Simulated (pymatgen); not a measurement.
# K₃SO₄F: X-ray and neutron lines compared

K₃SO₄F (space group P4̄3m, No. 215), with a = 5.467 Å (computed by DFT). The two patterns below are simulations from the same structure, for Cu Kα radiation (1.5418 Å) and neutrons of 1.594 Å (without magnetic scattering). The axis d doesn’t depend on the wavelength, so lines of the same planes stand at the same place.

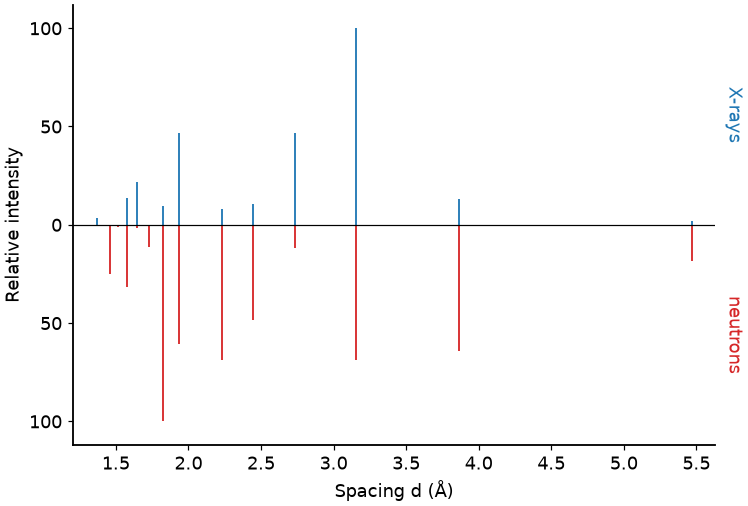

In the range that both cover, (111) (d = 3.156 Å) is the strongest line with X-rays and (221) (d = 1.822 Å) with neutrons. (221) goes from 10 % with X-rays to 100 % with neutrons. (200) goes from 47 % with X-rays to 12 % with neutrons. X-rays scatter from electrons, so K with 19 of them outweighs O with 8, and the atoms' scattering falls off towards small d. Neutrons scatter from nuclei, without such a fall-off, and with scattering lengths that have nothing to do with the number of electrons: 3.7 fm for K, 2.8 fm for S, 5.7 fm for F and 5.8 fm for O. The X-ray pattern was computed with the atoms at rest, the neutron pattern with B factors of 0.9 to 1.5 Å². Both patterns are scaled to their strongest line in the range shown; lines under about 2 % are missing. Whether K₃SO₄F takes this structure at room conditions isn't tested here.

Run times and hardware (pymatgen, K3SO4F), all on 1 thread of Arm Neoverse V1, shared host:

| run | wall time |
| --- | --- |
| X-ray powder pattern | 1.7 s |
| neutron powder pattern | 1.4 s |
